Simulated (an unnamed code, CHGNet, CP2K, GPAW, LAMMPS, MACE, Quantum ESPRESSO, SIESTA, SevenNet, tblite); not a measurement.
# Running glassy 62SiO2-21B2O3-8Na2O-8MgO (mol %) (80 atoms) with CP2K

Wanted: CP2K inputs and outputs for glassy 62SiO2-21B2O3-8Na2O-8MgO (mol %) (80 atoms), checked against a plane-wave reference.

Program: CP2K 2026.2. Level of theory: the method is named at each step. Results are calculated unless marked as measured.

## (1) Set-up

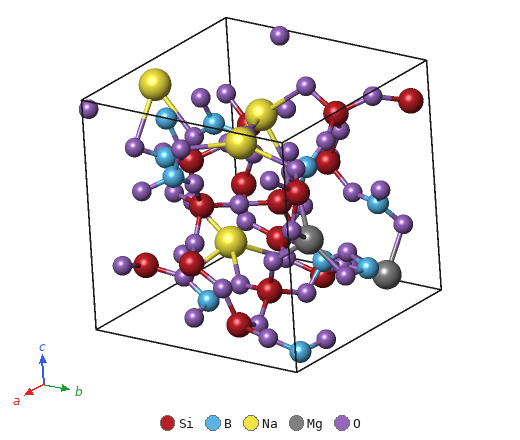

The cell as given, slightly off an axis (silicon red, boron blue, sodium yellow, magnesium grey, oxygen purple). Bonds to atoms that aren't drawn are left out. Some periodic images of atoms are drawn too.

The cell holds 80 atoms: 15 Si, 10 B, 4 Na, 2 Mg and 49 O. Its edges and angles: a = 9.864 Å, b = 9.864 Å, c = 9.864 Å, α = 90.0°, β = 90.0°, γ = 90.0°. 80 atoms (15 Si, 10 B, 4 Na, 2 Mg, 49 O) placed at random at 2.23 g/cm³, melted at 3000 K for 20 ps at fixed volume with the Buckingham and Coulomb pair potential of Guillot and Sator (Geochim. Cosmochim. Acta 71, 1249 (2007)) with the boron terms of Wang et al. (J. Non-Cryst. Solids 498, 294 (2018)). Quenched from 3000 K to 300 K at 50 K/ps and fixed volume, held 10 ps at zero pressure, then minimised at fixed cell.

The yardstick, on the same geometry:

| Property | Result |
| --- | --- |
| method | Kohn-Sham DFT, PBE, SSSP efficiency 1.3.0 pseudopotentials, plane waves (Quantum ESPRESSO 7.5); sssp-pbe-1.3.0-efficiency, cutoffs 60/480 Ry, Γ point |
| r.m.s. force component | 0.8815 eV/Å |
| longest force | 3.856 eV/Å |
| pressure | 0.0683 GPa |
| gap (highest filled to lowest empty level) | 1.804 eV |
| time | 1.8 min on 4 MPI ranks of Arm Neoverse V2, shared host |
| CPU time | 7.4 min |

## (2) PBE, DZVP-MOLOPT-SR, 1200/50 Ry, OT DIIS

Method: Kohn-Sham DFT, PBE, GTH-PBE pseudopotentials, Gaussian and plane waves, DZVP-MOLOPT-SR-GTH, orbital transformation.

File input.inp:

```
&GLOBAL
  PROJECT cell
  RUN_TYPE ENERGY_FORCE
  PRINT_LEVEL LOW
&END GLOBAL
&FORCE_EVAL
  METHOD QS
  STRESS_TENSOR ANALYTICAL
  &DFT
    BASIS_SET_FILE_NAME BASIS_MOLOPT
    POTENTIAL_FILE_NAME GTH_POTENTIALS
    &MGRID
      CUTOFF 1200
      REL_CUTOFF 50
      NGRIDS 5
    &END MGRID
    &QS
      EPS_DEFAULT 1.0E-12
    &END QS
    &SCF
      SCF_GUESS ATOMIC
      EPS_SCF 1.0E-06
      MAX_SCF 30
      &OT
        MINIMIZER DIIS
        PRECONDITIONER FULL_ALL
        ENERGY_GAP 0.001
      &END OT
      &OUTER_SCF
        EPS_SCF 1.0E-06
        MAX_SCF 8
      &END OUTER_SCF
      &PRINT
        &RESTART OFF
        &END RESTART
      &END PRINT
    &END SCF
    &XC
      &XC_FUNCTIONAL PBE
      &END XC_FUNCTIONAL
    &END XC
    &PRINT
      &MULLIKEN ON
      &END MULLIKEN
      &HIRSHFELD ON
        SHAPE_FUNCTION DENSITY
      &END HIRSHFELD
      &MO_CUBES
        NHOMO 1
        NLUMO 4
        WRITE_CUBE F
      &END MO_CUBES
    &END PRINT
  &END DFT
  &SUBSYS
    &CELL
      A 9.86421 0.00000 0.00000
      B 0.00000 9.86421 0.00000
      C 0.00000 0.00000 9.86421
    &END CELL
    &TOPOLOGY
      COORD_FILE_NAME structure.xyz
      COORD_FILE_FORMAT XYZ
    &END TOPOLOGY
    &KIND Si
      BASIS_SET DZVP-MOLOPT-SR-GTH-q4
      POTENTIAL GTH-PBE-q4
    &END KIND
    &KIND B
      BASIS_SET DZVP-MOLOPT-SR-GTH-q3
      POTENTIAL GTH-PBE-q3
    &END KIND
    &KIND Na
      BASIS_SET DZVP-MOLOPT-SR-GTH-q9
      POTENTIAL GTH-PBE-q9
    &END KIND
    &KIND Mg
      BASIS_SET DZVP-MOLOPT-SR-GTH-q10
      POTENTIAL GTH-PBE-q10
    &END KIND
    &KIND O
      BASIS_SET DZVP-MOLOPT-SR-GTH-q6
      POTENTIAL GTH-PBE-q6
    &END KIND
  &END SUBSYS
  &PRINT
    &FORCES ON
    &END FORCES
    &STRESS_TENSOR ON
    &END STRESS_TENSOR
  &END PRINT
&END FORCE_EVAL
```

File structure.xyz:

```xyz
80

Si 3.39112 0.37671 5.01418
Si 0.17203 0.48808 2.84790
Si 6.67886 3.24039 4.77724
Si 8.90620 6.42061 1.05784
Si 9.13002 4.41512 3.38688
Si 4.23964 5.30596 4.45369
Si 1.35426 5.63237 5.19341
Si 6.92468 0.46766 1.79578
Si 0.81242 1.45211 5.82304
Si 1.90951 5.45451 0.49282
Si 7.39510 8.59114 6.59186
Si 2.27173 6.89784 7.84165
Si 1.14681 2.80952 1.30385
Si 0.16069 9.07014 8.03124
Si 6.05258 5.89022 1.40289
B 3.67215 6.85355 1.99178
B 4.32230 9.55556 2.43044
B 4.86592 7.21399 6.53188
B 8.76672 3.50268 6.82761
B 1.64653 8.23178 4.00941
B 5.44948 3.19097 7.85507
B 8.60544 9.15576 0.29652
B 9.02990 3.54184 9.42999
B 5.85668 1.00171 6.14876
B 6.53898 3.18081 0.63871
Na 2.75488 3.53316 7.33167
Na 5.24332 0.22066 8.91172
Na 6.99402 5.63404 8.03529
Na 4.22750 2.73426 2.24657
Mg 6.01914 7.98764 3.96117
Mg 2.21037 8.87453 1.26203
O 2.79236 4.85003 5.13057
O 6.93109 0.27679 6.82554
O 1.29951 6.30964 6.66742
O 9.82899 2.69283 6.42969
O 8.49269 0.48009 2.34413
O 7.98863 3.50939 0.48640
O 5.00934 4.42952 7.41996
O 7.38642 6.23694 0.49153
O 2.35478 6.78529 1.33088
O 0.04577 4.78197 4.77951
O 0.26752 1.14662 4.32467
O 0.27995 3.47348 2.52129
O 7.57621 3.62155 6.11916
O 6.40207 6.42061 2.89011
O 9.16040 8.01694 0.87515
O 3.80305 5.76297 2.94674
O 3.90988 0.06767 1.10242
O 1.41403 8.13067 8.50768
O 0.57686 0.20754 6.84270
O 2.36998 8.94467 4.96663
O 2.48036 5.65032 8.85826
O 0.99204 8.93076 2.99517
O 1.46878 6.87200 4.15846
O 1.17177 1.24841 1.76806
O 9.45702 0.01716 9.33322
[... 20 atom lines left out ...]
O 8.70260 8.24352 7.52225
O 7.25838 9.46471 0.41479
O 4.77073 0.06274 5.80045
O 5.85549 4.28580 1.29645
```

On the command line:

```sh
OMP_NUM_THREADS=2 cp2k.psmp -i input.inp > output.txt
```

Numbers of over 12 decimals in the logs are rounded to 6 here.

Output:

```text
CP2K| version string:                                       CP2K version 2026.2
 CP2K| Input file name                                                 input.inp
 GLOBAL| Basis set file name                                        BASIS_MOLOPT
 GLOBAL| Potential file name                                      GTH_POTENTIALS
 GLOBAL| Run type                                                   ENERGY_FORCE
 GLOBAL| Total number of message passing processes                             1
 GLOBAL| Number of threads for this process                                    2
 TOTAL NUMBERS AND MAXIMUM NUMBERS
  Total number of            - Atomic kinds:                                   5
                             - Atoms:                                         80
                             - Shell sets:                                    80
                             - Shells:                                       400
                             - Primitive Cartesian functions:                387
                             - Cartesian basis functions:                   1090
                             - Spherical basis functions:                   1016
  Maximum angular momentum of- Orbital basis functions:                        2
                             - Local part of the GTH pseudopotential:          2
                             - Non-local part of the GTH pseudopotential:      2
 SCF PARAMETERS         Density guess:                                    ATOMIC
                        max_scf:                                              30
                        eps_scf:                                        1.00E-06
                        Outer loop SCF in use
                        eps_scf                                         1.00E-06
                        max_scf                                                8
 Extrapolation method: initial_guess
 Number of electrons:                                                        440
[... lines left out ...]
  Step     Update method      Convergence         Total energy    Change
[... lines left out ...]
  Total energy:                                             -1194.362537
[... lines left out ...]
                                         using   7 DIIS vectors
                                         safer DIIS on
  Preconditioner : FULL_ALL            : diagonalization, state selective
  Precond_solver : DEFAULT
  stepsize       :    0.15000000                  energy_gap     :    0.00100000
  eps_taylor     :   0.10000E-15                  max_taylor     :             4
  ----------------------------------- OT ---------------------------------------
  Step     Update method      Convergence         Total energy    Change
[...]
5 OT DIIS     0.15E+00     0.00000146     -1194.3637690435 -4.45E-08
     6 OT DIIS     0.15E+00     0.00000027     -1194.3637690609 -1.74E-08
  *** SCF run converged in     6 steps ***
  Electronic density on regular grids:       -440.0000000001       -0.0000000001
  Core density on regular grids:              439.9999999997       -0.0000000003
  Total charge density on r-space grids:       -0.0000000003
  Total charge density g-space grids:          -0.0000000003
  Overlap energy of the core charge distribution:               8.72943e-06
  Self energy of the core charge distribution:              -3049.712459
  Core Hamiltonian energy:                                    868.848977
  Hartree energy:                                            1237.868953
  Exchange-correlation energy:                               -251.369249
  Total energy:                                             -1194.363769
  outer SCF iter =    2 RMS gradient =   0.27E-06 energy =      -1194.3637690609
  outer SCF loop converged in   2 iterations or   36 steps
 !-----------------------------------------------------------------------------!
                     Mulliken Population Analysis
 #  Atom  Element  Kind  Atomic population                           Net charge
       1     Si       1          3.197720                              0.802280
       2     Si       1          3.088908                              0.911092
       3     Si       1          3.149022                              0.850978
[...]
79     O        5          6.452706                             -0.452706
      80     O        5          6.441980                             -0.441980
 # Total charge                            440.000000                 -0.000000
 !-----------------------------------------------------------------------------!
 !-----------------------------------------------------------------------------!
                           Hirshfeld Charges
  #Atom  Element  Kind  Ref Charge     Population                    Net charge
      1       Si     1       4.000          3.476                         0.524
      2       Si     1       4.000          3.426                         0.574
      3       Si     1       4.000          3.438                         0.562
[...]
79       O      5       6.000          6.254                        -0.254
     80       O      5       6.000          6.282                        -0.282
  Total Charge                                                           -0.000
 !-----------------------------------------------------------------------------!
  Eigenvalues of the occupied subspace spin            1
      -2.67118747     -2.59126050     -1.78480512     -1.76614978
      -1.75399783     -1.74393227     -1.44855294     -1.44788116
      -1.44373975     -1.36857146     -1.36699734     -1.36502308
[...]
0.13311229      0.13403681      0.14216996      0.16750885
 Fermi Energy [eV] :    4.558148
  Using OT eigensolver for additional unoccupied orbitals spin            1
  Lowest Eigenvalues of the unoccupied subspace spin            1
 OT| Eigensolver reached convergence in 271 iterations
       0.22389178      0.26584369      0.28224318      0.29458599
 HOMO - LUMO gap [eV] :    1.534258
 ENERGY| Total FORCE_EVAL ( QS ) energy [hartree]          -1194.363769
 FORCES| Atomic forces [hartree/bohr]
 FORCES|   Atom     x               y               z               |f|
 FORCES|      1  1.02968994E-02 -1.79411998E-02 -2.68283641E-02   3.38773362E-02
 FORCES|      2 -2.03419474E-02  1.54209744E-02  4.20688549E-02   4.92076196E-02
 FORCES|      3  9.31138088E-03 -2.12866855E-02  2.13915064E-02   3.15819781E-02
[...]
FORCES|     79 -2.19056677E-02 -1.62831022E-02  2.46542421E-03   2.74057661E-02
 FORCES|     80 -1.12809856E-02 -1.70257786E-02  7.81202041E-03   2.18669942E-02
 FORCES| Sum     3.76384908E-03 -2.62200121E-04  1.33920226E-02
 FORCES| Total atomic force                                       1.39133597E-02
 STRESS| Analytical stress tensor [bar]
 STRESS|                        x                   y                   z
 STRESS|      x       -9.95032585058E+03   1.28453212161E+02  -7.40603453402E+03
 STRESS|      y        1.28453212161E+02   4.16328754245E+03   4.56118492254E+03
 STRESS|      z       -7.40603453402E+03   4.56118492254E+03   2.96760002156E+04
 STRESS| 1/3 Trace                                             7.96298730248E+03
```

Banners, paths, timers and routine set-up lines are dropped from the logs unmarked, and long logs keep their key lines alone; longer cuts are marked.

Against the reference:

| Property | Result |
| --- | --- |
| r.m.s. force component | 0.9469 eV/Å |
| r.m.s. difference of force components | 144.4 meV/Å |
| longest difference of force vectors | 876.1 meV/Å |
| force difference over r.m.s. force | 16.38 % |
| slope of forces against the reference's | 1.063 |
| correlation of force components | 0.9901 |
| gap (highest filled to lowest empty level) | 1.534 eV |
| gap difference | -0.2696 eV |
| pressure | 0.7963 GPa |
| pressure difference | 0.728 GPa |

Length of the force difference by element (eV/Å):

```csv
element,atoms,mean,most
B,10,0.17,0.25
Mg,2,0.65,0.88
Na,4,0.26,0.31
O,49,0.21,0.44
Si,15,0.19,0.43
```

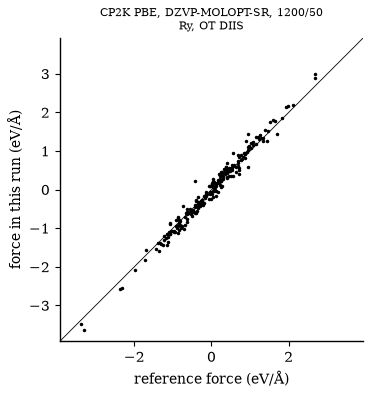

Force components against those of the reference; the line marks equality.

A closer look about O46, picked at random: 10 atoms, nearest first, numbered in the order of the input, with positions taken from that point.

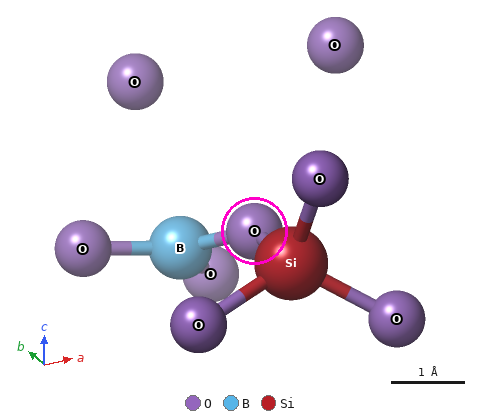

The atoms of the table, within 2.9 Å (arrows a, b, c point along x, y, z); some may hide others; the central atom is ringed.

| atom | x | y | z | distance (Å) | bonds | Hirshfeld charge (e) | Fx | Fy | Fz (eV/Å) |
| --- | --- | --- | --- | --- | --- | --- | --- | --- | --- |
| O46 | 0.00 | 0.00 | 0.00 | 0.00 | 2 | -0.24 | 0.90 | 0.50 | 0.11 |
| B22 | -0.55 | 1.14 | -0.58 | 1.39 | 3 | 0.29 | -0.75 | -0.64 | -0.30 |
| Si4 | -0.25 | -1.60 | 0.18 | 1.63 | 4 | 0.55 | -1.10 | -0.80 | 0.91 |
| O56 | 0.30 | 1.86 | -1.41 | 2.35 | 2 | -0.25 | 0.46 | 0.20 | 0.36 |
| O78 | -1.90 | 1.45 | -0.46 | 2.43 | 3 | -0.24 | 0.36 | -0.17 | -0.33 |
| O39 | -1.77 | -1.78 | -0.38 | 2.54 | 3 | -0.28 | 0.95 | 0.23 | -1.82 |
| O62 | 0.97 | -2.42 | -0.56 | 2.66 | 2 | -0.27 | 0.21 | 0.24 | -0.60 |
| O61 | -0.14 | -2.22 | 1.67 | 2.78 | 2 | -0.27 | 0.09 | 0.49 | 0.62 |
| O36 | -0.67 | 2.33 | 1.47 | 2.83 | 2 | -0.24 | 1.13 | -0.11 | 0.69 |
| O53 | 1.70 | 0.91 | 2.12 | 2.86 | 3 | -0.22 | -0.61 | -0.19 | -1.60 |

Forces lie 16 % from the reference's.

The forces add up to 0.72 eV/Å instead of zero, usually a sign of too coarse a grid.

## (3) PBE, DZVP-MOLOPT-SR, 1200/50 Ry, TC2 filter 1e-06, SCF 1e-06

Method: Kohn-Sham DFT, PBE, GTH-PBE pseudopotentials, Gaussian and plane waves, DZVP-MOLOPT-SR-GTH, linear-scaling purification of the density matrix.

Changes to input.inp since step 2:

```diff
@@ -17,22 +17,14 @@
     &QS
-      EPS_DEFAULT 1.0E-12
+      EPS_DEFAULT 1.0E-10
+      LS_SCF T
     &END QS
-    &SCF
-      SCF_GUESS ATOMIC
+    &LS_SCF
+      PURIFICATION_METHOD TC2
+      EPS_FILTER 1.0E-06
       EPS_SCF 1.0E-06
-      MAX_SCF 30
-      &OT
-        MINIMIZER DIIS
-        PRECONDITIONER FULL_ALL
-        ENERGY_GAP 0.001
-      &END OT
-      &OUTER_SCF
-        EPS_SCF 1.0E-06
-        MAX_SCF 8
-      &END OUTER_SCF
-      &PRINT
-        &RESTART OFF
-        &END RESTART
-      &END PRINT
-    &END SCF
+      MAX_SCF 60
+      S_PRECONDITIONER ATOMIC
+      MIXING_FRACTION 0.45
+      REPORT_ALL_SPARSITIES F
+    &END LS_SCF
     &XC
@@ -44,10 +36,2 @@
       &END MULLIKEN
-      &HIRSHFELD ON
-        SHAPE_FUNCTION DENSITY
-      &END HIRSHFELD
-      &MO_CUBES
-        NHOMO 1
-        NLUMO 4
-        WRITE_CUBE F
-      &END MO_CUBES
     &END PRINT
```

structure.xyz is that of step 2.

Output:

```text
CP2K| version string:                                       CP2K version 2026.2
 CP2K| Input file name                                                 input.inp
 GLOBAL| Basis set file name                                        BASIS_MOLOPT
 GLOBAL| Potential file name                                      GTH_POTENTIALS
 GLOBAL| Run type                                                   ENERGY_FORCE
 GLOBAL| Total number of message passing processes                             1
 GLOBAL| Number of threads for this process                                    2
 TOTAL NUMBERS AND MAXIMUM NUMBERS
  Total number of            - Atomic kinds:                                   5
                             - Atoms:                                         80
[... lines left out ...]
 Re-scaling the density matrix to get the right number of electrons
[... lines left out ...]
 SCF run converged in     8 steps.
 !-----------------------------------------------------------------------------!
                     Mulliken Population Analysis
 #  Atom  Element  Kind  Atomic population                           Net charge
       1     Si       1          3.197133                              0.802867
       2     Si       1          3.088244                              0.911756
       3     Si       1          3.148276                              0.851724
[...]
79     O        5          6.453269                             -0.453269
      80     O        5          6.442275                             -0.442275
 # Total charge                            440.000004                 -0.000004
 !-----------------------------------------------------------------------------!
 ENERGY| Total FORCE_EVAL ( QS ) energy [hartree]          -1194.363526
 FORCES| Atomic forces [hartree/bohr]
 FORCES|   Atom     x               y               z               |f|
 FORCES|      1  1.01162331E-02 -1.78519641E-02 -2.68126109E-02   3.37630996E-02
 FORCES|      2 -2.08249815E-02  1.52762337E-02  4.23529718E-02   4.96066264E-02
 FORCES|      3  9.34559514E-03 -2.13374000E-02  2.12667454E-02   3.15420235E-02
[...]
FORCES|     79 -2.17702640E-02 -1.64000456E-02  2.79578194E-03   2.73993118E-02
 FORCES|     80 -1.14381208E-02 -1.71671712E-02  7.43143896E-03   2.19264374E-02
 FORCES| Sum     3.76559942E-03 -2.60505977E-04  1.33939725E-02
 FORCES| Total atomic force                                       1.39156783E-02
 STRESS| Analytical stress tensor [bar]
 STRESS|                        x                   y                   z
 STRESS|      x       -9.16687477466E+03   1.16652448100E+02  -7.37113840917E+03
 STRESS|      y        1.16652448100E+02   4.32654891471E+03   4.91960638107E+03
 STRESS|      z       -7.37113840917E+03   4.91960638107E+03   2.98921681571E+04
 STRESS| 1/3 Trace                                             8.35061409905E+03
```

Compared with the plane-wave run:

```
r.m.s. force component                          : 0.961 eV/Å
r.m.s. difference of force components           : 159.5 meV/Å
longest difference of force vectors             : 881.7 meV/Å
force difference over r.m.s. force              : 18.09 %
slope of forces against the reference's         : 1.078
correlation of force components                 : 0.9887
pressure                                        : 0.8351 GPa
pressure difference                             : 0.7668 GPa
energy less the same-level run's                : 0.0827 meV/atom
r.m.s. force difference from the same-level run : 50.13 meV/Å
```

Against the first run (16 %), the force difference from the reference is 18 % (8 SCF steps against 36).

The forces add up to 0.72 eV/Å instead of zero, usually a sign of too coarse a grid.

(Part 1 of 2 ends here.)

[Also dropped from logs without a mark: logging warnings of Python, and SIESTA's first energy breakdown and zero terms.]

[Logs are printed without paths, hosts, clocks, repeated set-up lines and the standing remarks that a program may print on its own settings, such as how far it seeks lower states.]

[Hosts, paths, dates, database ids (printed as entryN), source tags and the programs' standing remarks are cut or masked in the printed files.]
